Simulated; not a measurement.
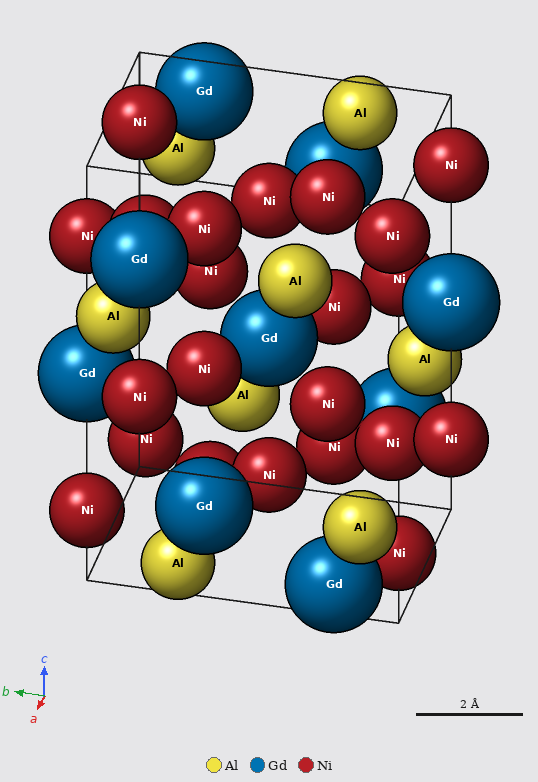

**Figure 1.** The structure (spheres-only view of the cell of the calculation, seen at an oblique angle). An atom can appear more than once, as a periodic image.

# GdAlNi₄: single-point calculation (part 1 of 2)

System: GdAlNi₄ (Cmmm, 24 atoms in the cell).
Method: DFT, r2SCAN, plane waves, PAW, spin-polarised.

The structure derives from a Materials Project entry.

Input file:
```yaml
crystal:
  lattice:
    - [4.9985733415, 0.0, -3.9861790513]
    - [-4.9985733415, 0.0, -3.9861790513]
    - [0.0, 8.3990779339, 0.0]
  atoms:
    - { symbol: Al, position: [0.5, 0.0, 0.5] }
    - { symbol: Al, position: [0.75, 0.75, 0.0] }
    - { symbol: Al, position: [0.25, 0.25, 0.0] }
    - { symbol: Al, position: [0.0, 0.5, 0.5] }
    - { symbol: Gd, position: [0.5, 0.5, 0.5], spin: 7.75 }
    - { symbol: Gd, position: [0.75, 0.25, 0.0], spin: 7.75 }
    - { symbol: Gd, position: [0.25, 0.75, 0.0], spin: 7.75 }
    - { symbol: Gd, position: [0.0, 0.0, 0.5], spin: 7.75 }
    - { symbol: Ni, position: [0.5, 0.5, 0.8310331916] }
    - { symbol: Ni, position: [0.75, 0.25, 0.3310331916] }
    - { symbol: Ni, position: [0.25, 0.75, 0.3310331916] }
    - { symbol: Ni, position: [0.0, 0.0, 0.8310331916] }
    - { symbol: Ni, position: [0.5, 0.5, 0.1689668084] }
    - { symbol: Ni, position: [0.75, 0.25, 0.6689668084] }
    - { symbol: Ni, position: [0.25, 0.75, 0.6689668084] }
    - { symbol: Ni, position: [0.0, 0.0, 0.1689668084] }
    - { symbol: Ni, position: [0.125, 0.375, 0.75] }
    - { symbol: Ni, position: [0.375, 0.125, 0.25] }
    - { symbol: Ni, position: [0.875, 0.625, 0.25] }
    - { symbol: Ni, position: [0.625, 0.875, 0.75] }
    - { symbol: Ni, position: [0.125, 0.375, 0.25] }
    - { symbol: Ni, position: [0.375, 0.125, 0.75] }
    - { symbol: Ni, position: [0.875, 0.625, 0.75] }
    - { symbol: Ni, position: [0.625, 0.875, 0.25] }
basis:
  ecutwfc: "29.4 Ry"
  xc_grid: 3
kpoints:
  mp_grid: { grid: [4, 4, 3], shift: [0.5, 0.5, 0.0] }
hamiltonian:
  xc: r2scan
scf:
  occupations: { method: gaussian, width: 0.05 }
  lower_state_search: "off"
output:
  forces: true
  eigenvalues: true
  stress: true
magnetization:
  spin_polarized: true
accuracy: medium
```

Machine: 8 threads of Arm Neoverse V2, 24 GiB of memory available, shared host.

Command:
```bash
dft run input.yaml --threads 8 --pin off --max-ram 14336MiB --backend cpu --events-out ev --progress --plain --runs-dir out
```

The program's output:
```
Warning: basis.ecutwfc = 400.00737781602356 eV is below the records' recommended 500 eV, and the density's cutoff is lower with it unless basis.ecutrho_ratio is high enough to keep the records' density cutoff: compare with a run at a higher cutoff
Engine: dft, aarch64-unknown-linux-gnu
Pseudopotentials: kind: paw
Pseudopotential: Al, paw, valence charge 3, recommended cutoff 500 eV (meta_gga), Al.paw
Pseudopotential: Gd, paw, valence charge 18, recommended cutoff 500 eV (meta_gga), Gd.paw
Pseudopotential: Ni, paw, valence charge 18, recommended cutoff 500 eV (meta_gga), Ni.paw
Functional definition: r2SCAN
  parameter k0 = 0.174
  parameter k1 = 0.065
  parameter a1 = 4.9479
  exchange = r2scan_x(k0 = k0, k1 = k1, a1 = a1)
  correlation = r2scan_c
Crystal: 24 atoms, lattice volume = 334.707 Å³
Basis set: ecut = 400.00737781602356 eV, 6083 PW (Γ), exchange–correlation on 135×135×180 points (27 copies of the dense FFT grid, shifted against one another)
Bands: 242, of which v1, the nominal top of the filled ones, is band 186 counted from 1 (185 counted from 0)
Symmetry: 32 space group operations
Space group: Cmmm (ITA 65), of the structure as read, at distance tolerance 6.9e-5 Å
Magnetic group: BNS 65.481 (UNI 579), of the structure as read, at distance tolerance 6.9e-5 Å
k-points: 12 of 48
Non-local potential: Al, projectors of the file, l = 0: 2, l = 1: 2, l = 2: 1
Non-local potential: Gd, projectors of the file, l = 0: 3, l = 1: 2, l = 2: 2, l = 3: 3
Non-local potential: Ni, projectors of the file, l = 0: 3, l = 1: 2, l = 2: 3, l = 3: 1
PAW form: soft (Blöchl's): semilocal exchange-correlation on the pseudo side does not see the compensation charge
PAW frozen core: Al, regenerated for the run's functional (the file was generated under x = pbe(κ = 0.804, μ = 0.2195149727645171), c = pbe(β = 0.06672455060314922))
PAW frozen core: Gd, regenerated for the run's functional (the file was generated under x = pbe(κ = 0.804, μ = 0.2195149727645171), c = pbe(β = 0.06672455060314922))
PAW frozen core: Ni, regenerated for the run's functional (the file was generated under x = pbe(κ = 0.804, μ = 0.2195149727645171), c = pbe(β = 0.06672455060314922))
PAW one-centre angular grid: Al, 302 points (default); XC on 160 Gauss nodes
PAW one-centre angular grid: Gd, 2702 points (default); XC on 224 Gauss nodes
PAW one-centre angular grid: Ni, 590 points (default); XC on 160 Gauss nodes
Initial density: superposition of atomic densities (chi_scale 0.1, normalization cell, long waves kept (reshape's long-wave potential 0.00 eV rms))
Starting moments: Σ|m| = 31 μB on 4 of 24 sites
Initial wavefunctions: pseudopotential atomic-orbital guess
Functional: x = r2scan, c = r2scan; τ floored in thin density (d = 2e-4 eV/Å³)
iter 1 solved again at ethr=2.81e-3 eV; its pass at ethr=3.10e-3 eV (dr2=1.05e1 eV) is discarded
SCF iter   1: F=-133073.979473 eV  HF=-133061.007203 eV  |F-HF|=1.30e1  |Δ(HF+E_count)|=         —  Δρ=1.69e-1 (↑1.38e-1 ↓1.69e-1)  dr2=1.05e1  dr2_τ=2.23e0  dr2_m=7.08e1  M=29.676 μB ∫|m|=31.765 μB  β_m=1.00  ethr=2.81e-3  ⟨swp⟩=1.3  Hψ=26594  notcnv=0
preconditioner: auto → Kerker (q_TF=auto, 2.777 Å⁻¹)  [metal: Δε(μ)=0.020 eV  Ē_g=8.175 eV  σ=0.050 eV  W_gap=0.21  n_scr=120 (ndim 8)  ℏωp=31.2 eV  f_vac=0.000  D(μ)=15.10/eV (n_scr^D=120)]
spin=Collinear: Kerker preconditioning applied to the charge; magnetization (m = ρ↑ − ρ↓) channel mixes plain (no charge-response kernel on spin).
SCF iter   2: F=-133076.157489 eV  HF=-133045.421211 eV  |F-HF|=3.07e1  |Δ(HF+E_count)|=    1.56e1  Δρ=3.02e-2 (↑2.40e-2 ↓3.02e-2)  dr2=7.63e0  dr2_τ=2.18e-1  dr2_m=8.63e-1  M=29.005 μB ∫|m|=30.524 μB  β_m=0.30  ethr=2.81e-3  ⟨swp⟩=3.3  Hψ=12390  notcnv=0  defer=34  κ⁻¹=1.0e0(r=1)
SCF iter   3: F=-133079.419408 eV  HF=-133061.848410 eV  |F-HF|=1.76e1  |Δ(HF+E_count)|=    1.64e1  Δρ=2.00e-2 (↑1.51e-2 ↓2.00e-2)  dr2=4.17e0  dr2_τ=2.10e-2  dr2_m=3.85e-1  M=28.947 μB ∫|m|=30.600 μB  β_m=0.30  ethr=2.05e-3  ⟨swp⟩=2.4  Hψ=10525  notcnv=0  defer=811  κ⁻¹=5.7e-2(r=2)
SCF iter   4: F=-133081.444551 eV  HF=-133072.153653 eV  |F-HF|=9.29e0  |Δ(HF+E_count)|=    1.03e1  Δρ=1.20e-2 (↑9.70e-3 ↓1.20e-2)  dr2=6.31e-1  dr2_τ=1.28e-2  dr2_m=2.28e-1  M=28.923 μB ∫|m|=30.672 μB  β_m=1.00  ethr=1.12e-3  ⟨swp⟩=3.1  Hψ=9870  notcnv=0  defer=815  κ⁻¹=1.7e-2(r=3)
SCF iter   5: F=-133081.681519 eV  HF=-133075.769838 eV  |F-HF|=5.91e0  |Δ(HF+E_count)|=    3.62e0  Δρ=3.55e-3 (↑3.35e-3 ↓3.55e-3)  dr2=2.85e-1  dr2_τ=1.88e-3  dr2_m=1.36e-3  M=28.799 μB ∫|m|=30.430 μB  β_m=0.30  ethr=1.70e-4  ⟨swp⟩=3.0  Hψ=11379  notcnv=0  defer=836  κ⁻¹=8.1e-3(r=4)
SCF iter   6: F=-133081.926875 eV  HF=-133078.922525 eV  |F-HF|=3.00e0  |Δ(HF+E_count)|=    3.15e0  Δρ=6.13e-3 (↑6.13e-3 ↓5.98e-3)  dr2=2.74e-1  dr2_τ=5.11e-3  dr2_m=7.84e-3  M=28.745 μB ∫|m|=30.520 μB  β_m=1.00  ethr=7.65e-5  ⟨swp⟩=3.0  Hψ=10047  notcnv=0  defer=836  κ⁻¹=1.5e-3(r=5)
SCF iter   7: F=-133082.095873 eV  HF=-133080.687391 eV  |F-HF|=1.41e0  |Δ(HF+E_count)|=    1.76e0  Δρ=3.21e-3 (↑3.21e-3 ↓3.07e-3)  dr2=1.10e-1  dr2_τ=2.25e-3  dr2_m=1.15e-3  M=28.669 μB ∫|m|=30.482 μB  β_m=1.00  ethr=7.37e-5  ⟨swp⟩=3.1  Hψ=10731  notcnv=0  defer=822  κ⁻¹=2.6e-5(r=6)
SCF iter   8: F=-133082.176759 eV  HF=-133081.497712 eV  |F-HF|=6.79e-1  |Δ(HF+E_count)|=   8.10e-1  Δρ=1.89e-3 (↑1.89e-3 ↓1.46e-3)  dr2=3.66e-2  dr2_τ=1.04e-3  dr2_m=9.76e-4  M=28.641 μB ∫|m|=30.490 μB  β_m=1.00  ethr=2.96e-5  ⟨swp⟩=2.8  Hψ=8728  notcnv=0  defer=822  κ⁻¹=2.2e-5(r=7)
SCF iter   9: F=-133082.206633 eV  HF=-133081.838018 eV  |F-HF|=3.69e-1  |Δ(HF+E_count)|=   3.40e-1  Δρ=1.46e-3 (↑1.46e-3 ↓1.30e-3)  dr2=1.93e-2  dr2_τ=4.99e-4  dr2_m=3.86e-4  M=28.644 μB ∫|m|=30.489 μB  β_m=1.00  ethr=9.84e-6  ⟨swp⟩=2.7  Hψ=9637  notcnv=0  defer=822  κ⁻¹=3.7e-6(r=8)
SCF iter  10: F=-133082.222555 eV  HF=-133082.041830 eV  |F-HF|=1.81e-1  |Δ(HF+E_count)|=   2.04e-1  Δρ=1.27e-3 (↑1.04e-3 ↓1.27e-3)  dr2=1.34e-2  dr2_τ=1.98e-4  dr2_m=2.29e-4  M=28.635 μB ∫|m|=30.512 μB  β_m=1.20  ethr=5.19e-6  ⟨swp⟩=2.0  Hψ=9015  notcnv=0  defer=822
Mixer restart at iter 10: flushing history
spin-set hold released at iteration 10 (site moments contracting): the magnetisation degrees of freedom join the quasi-Newton model from the next iteration; the mixer history was flushed
SCF iter  11: F=-133082.233561 eV  HF=-133082.141697 eV  |F-HF|=9.19e-2  |Δ(HF+E_count)|=   9.99e-2  Δρ=5.35e-4 (↑4.05e-4 ↓5.35e-4)  dr2=2.23e-3  dr2_τ=9.86e-5  dr2_m=2.01e-4  M=28.621 μB ∫|m|=30.545 μB  β_m=1.20  ethr=3.59e-6  ⟨swp⟩=2.3  Hψ=8493  notcnv=0  defer=822  κ⁻¹=1.0e0(r=1)
SCF iter  12: F=-133082.236326 eV  HF=-133082.212079 eV  |F-HF|=2.42e-2  |Δ(HF+E_count)|=   7.04e-2  Δρ=5.97e-4 (↑5.00e-4 ↓5.97e-4)  dr2=3.73e-3  dr2_τ=3.09e-5  dr2_m=3.98e-5  M=28.609 μB ∫|m|=30.585 μB  β_m=1.20  ethr=5.98e-7  ⟨swp⟩=2.5  Hψ=10424  notcnv=0  defer=822  κ⁻¹=2.8e-2(r=2)
SCF iter  13: F=-133082.239390 eV  HF=-133082.237817 eV  |F-HF|=1.57e-3  |Δ(HF+E_count)|=   2.57e-2  Δρ=2.61e-4 (↑1.95e-4 ↓2.61e-4)  dr2=6.96e-4  dr2_τ=2.27e-6  dr2_m=3.21e-5  M=28.592 μB ∫|m|=30.634 μB  β_m=1.20  ethr=5.98e-7  ⟨swp⟩=2.1  Hψ=8688  notcnv=0  defer=822  κ⁻¹=3.6e-3(r=3)
SCF iter  14: F=-133082.239724 eV  HF=-133082.237857 eV  |F-HF|=1.87e-3  |Δ(HF+E_count)|=   4.01e-5  Δρ=3.09e-4 (↑3.09e-4 ↓1.56e-4)  dr2=4.46e-4  dr2_τ=2.98e-6  dr2_m=2.28e-5  M=28.564 μB ∫|m|=30.713 μB  β_m=1.20  ethr=1.87e-7  ⟨swp⟩=2.2  Hψ=9058  notcnv=0  defer=822  κ⁻¹=2.6e-3(r=4)
SCF iter  15: F=-133082.239993 eV  HF=-133082.239497 eV  |F-HF|=4.95e-4  |Δ(HF+E_count)|=   1.64e-3  Δρ=2.00e-4 (↑2.00e-4 ↓9.73e-5)  dr2=2.01e-4  dr2_τ=6.01e-7  dr2_m=1.32e-5  M=28.557 μB ∫|m|=30.732 μB  β_m=1.20  ethr=1.20e-7  ⟨swp⟩=2.0  Hψ=8180  notcnv=0  defer=822  κ⁻¹=1.2e-3(r=5)
SCF iter  16: F=-133082.240058 eV  HF=-133082.239810 eV  |F-HF|=2.48e-4  |Δ(HF+E_count)|=   3.13e-4  Δρ=1.88e-4 (↑1.88e-4 ↓6.22e-5)  dr2=1.72e-4  dr2_τ=4.04e-7  dr2_m=1.54e-5  M=28.545 μB ∫|m|=30.763 μB  β_m=1.20  ethr=5.41e-8  ⟨swp⟩=2.0  Hψ=8271  notcnv=0  defer=822  κ⁻¹=2.2e-4(r=6)
SCF iter  17: F=-133082.240185 eV  HF=-133082.239994 eV  |F-HF|=1.91e-4  |Δ(HF+E_count)|=   1.84e-4  Δρ=8.82e-5 (↑8.82e-5 ↓2.90e-5)  dr2=3.27e-5  dr2_τ=2.99e-7  dr2_m=5.80e-6  M=28.532 μB ∫|m|=30.798 μB  β_m=1.20  ethr=4.64e-8  ⟨swp⟩=2.0  Hψ=7746  notcnv=0  defer=822  κ⁻¹=1.4e-4(r=7)
SCF iter  18: F=-133082.240035 eV  HF=-133082.239977 eV  |F-HF|=5.82e-5  |Δ(HF+E_count)|=   1.76e-5  Δρ=6.11e-5 (↑3.23e-5 ↓6.11e-5)  dr2=1.79e-5  dr2_τ=1.31e-7  dr2_m=1.32e-6  M=28.520 μB ∫|m|=30.831 μB  β_m=1.20  ethr=8.80e-9  ⟨swp⟩=2.2  Hψ=10138  notcnv=0  defer=822  κ⁻¹=1.6e-5(r=8)
SCF iter  19: F=-133082.240032 eV  HF=-133082.239769 eV  |F-HF|=2.63e-4  |Δ(HF+E_count)|=   2.08e-4  Δρ=5.86e-5 (↑5.86e-5 ↓2.33e-5)  dr2=1.08e-5  dr2_τ=2.39e-7  dr2_m=1.55e-6  M=28.516 μB ∫|m|=30.841 μB  β_m=1.20  ethr=4.81e-9  ⟨swp⟩=2.0  Hψ=8684  notcnv=0  defer=822  κ⁻¹=2.4e-5(r=8)
SCF iter  20: F=-133082.240049 eV  HF=-133082.240006 eV  |F-HF|=4.30e-5  |Δ(HF+E_count)|=   2.37e-4  Δρ=5.60e-5 (↑5.60e-5 ↓3.20e-5)  dr2=1.61e-5  dr2_τ=4.63e-8  dr2_m=5.61e-7  M=28.510 μB ∫|m|=30.855 μB  β_m=1.20  ethr=2.90e-9  ⟨swp⟩=2.0  Hψ=9125  notcnv=0  defer=822  κ⁻¹=1.9e-5(r=8)
SCF iter  21: F=-133082.240059 eV  HF=-133082.240053 eV  |F-HF|=6.32e-6  |Δ(HF+E_count)|=   4.69e-5  Δρ=1.22e-5 (↑1.22e-5 ↓6.68e-6)  dr2=2.16e-7  dr2_τ=3.41e-9  dr2_m=2.38e-7  M=28.509 μB ∫|m|=30.858 μB  β_m=1.20  ethr=2.90e-9  ⟨swp⟩=2.0  Hψ=8546  notcnv=0  defer=822  κ⁻¹=1.2e-5(r=8)
SCF iter  22: F=-133082.240060 eV  HF=-133082.240059 eV  |F-HF|=1.66e-6  |Δ(HF+E_count)|=   5.93e-6  Δρ=1.19e-5 (↑1.19e-5 ↓2.71e-6)  dr2=3.66e-7  dr2_τ=5.85e-10  dr2_m=1.21e-7  M=28.507 μB ∫|m|=30.863 μB  β_m=1.20  ethr=2.69e-11  ⟨swp⟩=12.5  Hψ=32077  notcnv=0  κ⁻¹=8.4e-5(r=8)
SCF iter  23: F=-133082.240061 eV  HF=-133082.240060 eV  |F-HF|=7.68e-7  |Δ(HF+E_count)|=   1.76e-6  Δρ=3.66e-6 (↑2.32e-6 ↓3.66e-6)  dr2=3.65e-8  dr2_τ=9.46e-10  dr2_m=1.15e-8  M=28.505 μB ∫|m|=30.869 μB  β_m=1.20  ethr=2.69e-11  ⟨swp⟩=4.3  Hψ=24058  notcnv=0  κ⁻¹=1.3e-5(r=8)
SCF iter  24: F=-133082.240061 eV  HF=-133082.240061 eV  |F-HF|=2.78e-7  |Δ(HF+E_count)|=   5.35e-7  Δρ=2.97e-6 (↑2.97e-6 ↓2.33e-6)  dr2=9.46e-9  dr2_τ=1.07e-10  dr2_m=1.97e-8  M=28.505 μB ∫|m|=30.869 μB  β_m=1.20  ethr=9.80e-12  ⟨swp⟩=4.4  Hψ=18631  notcnv=0  κ⁻¹=9.3e-6(r=8)
SCF iter  25: F=-133082.240061 eV  HF=-133082.240061 eV  |F-HF|=1.42e-7  |Δ(HF+E_count)|=   2.45e-7  Δρ=1.70e-6 (↑1.70e-6 ↓1.34e-6)  dr2=5.41e-9  dr2_τ=1.72e-10  dr2_m=5.09e-9  M=28.504 μB ∫|m|=30.871 μB  β_m=1.20  ethr=2.54e-12  ⟨swp⟩=5.5  Hψ=21709  notcnv=0  κ⁻¹=1.1e-5(r=8)
SCF iter  26: F=-133082.240061 eV  HF=-133082.240061 eV  |F-HF|=7.86e-9  |Δ(HF+E_count)|=   1.84e-7  Δρ=8.40e-7 (↑8.40e-7 ↓7.01e-7)  dr2=4.15e-9  dr2_τ=3.28e-11  dr2_m=4.94e-10  M=28.503 μB ∫|m|=30.873 μB  ethr=1.45e-12  ⟨swp⟩=4.5  Hψ=18639  notcnv=0
SCF 1 converged in 26 iterations: F = -133082.240061 eV  dr2 = 4.15e-9
  greatest PAW one-centre occupation: 1.001 electrons in one spin orbital (limit 2), on the Ni atom at site 15 (counted from 0), in its partial waves of l = 1
```

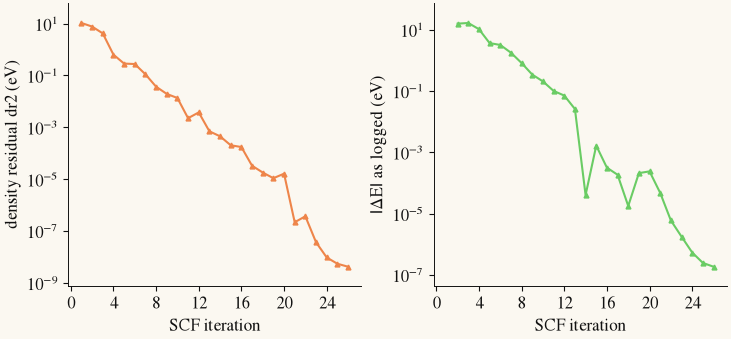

**Figure 2.** Convergence of the self-consistent field: density residual dr2 and size of the energy change against the SCF iteration. The residual falls almost steadily, with no more than small rises.

```
this state was not tested for a lower state beside it, because the mixer in use, unlike msr1, does not test its closes by its own steps (another_mixer; see scf.mixing.algorithm and scf.lower_state_search)
SCF converged after 26 iterations
Magnetization: 28.5035 μB (200.2517 up, 171.7483 down)
Absolute magnetization: 30.8857 μB (∫|ρ↑−ρ↓|, with the PAW one-centre terms)
Spin contamination: 0.6029 ħ² per cell (⟨S²⟩ above its minimum at these occupations)
Per-site moments (μB) at R_I (Å): [(0.004324006139112125, 1.0079393691830845), (0.004324006139111969, 1.007939369183085), (0.004324006139112074, 1.0079393691830847), (0.004324006139112401, 1.0079393691830845), (7.048160225126898, 1.1469040996693711), (7.048160225126896, 1.1469040996693711), (7.048160225126896, 1.1469040996693711), (7.048160225126896, 1.1469040996693711), (-0.05665671858118217, 1.0092717899911183), (-0.056656718581181896, 1.0092717899911186), (-0.056656718581181334, 1.0092717899911186), (-0.05665671858118205, 1.0092717899911186), (-0.05665671858118154, 1.0092717899911186), (-0.05665671858118165, 1.0092717899911186), (-0.05665671858118142, 1.0092717899911186), (-0.05665671858118149, 1.0092717899911186), (-0.07762392714099012, 1.0079393691830847), (-0.07762392714098965, 1.0079393691830847), (-0.07762392714098994, 1.0079393691830845), (-0.07762392714098948, 1.0079393691830845), (-0.07762392714098999, 1.0079393691830847), (-0.07762392714098929, 1.0079393691830847), (-0.07762392714099003, 1.0079393691830845), (-0.07762392714098933, 1.0079393691830845)]
Free energy (F): -133082.240061 eV
Harris-Foulkes:  -133082.240061 eV  (|F-HF|=7.86e-9)
Internal energy: -133082.220203 eV  (E = F + TS)
E sigma→0 (E₀):  -133082.230132 eV
Entropy (-TS):   -0.019858 eV (-0.827 meV/atom)
Fermi energy:    15.634887 eV
--- Per-component energies (eV) ---
  E_band       = -5330.189321
  E_kinetic    = 6273.352841
  E_local      = -74455.837674  (includes V_loc(G=0)·N_el)
  E_nonlocal   = 11415.434616
  E_hartree    = 31881.577536
  E_xc         = -2323.275059
  E_vxc        = -3150.846145  (∫ρ·V_xc dr)
  E_paw        = -54082.463072  (= ΣΔE_a)
  E_vpaw       = -9384.069156  (= ΣTr[D̂ρ^β])
  E_aug_tail   = 0.014105  (compensation charges beyond the density's cutoff)
  E_vtau       = 208.600468  (kinetic-family band-sum trace: ∫τ·v_τ [+ j·A + Jᵃ·Aᵃ] dr)
  E_ewald      = -51787.339267
  E_core_change = -3.684229  (= ΣΔE_core)
  E_smearing   = -0.019858  (= −TS)
  E_closure    = 0.000000  (closes the sum)
  Σ components = -133082.240061   (vs F -133082.240061, Δ=0.00e0)
```

The run behind this (24 atoms in its input) needed 74 s of wall time on 8 threads of Arm Neoverse V2. The machine was shared, and the program was a development build.
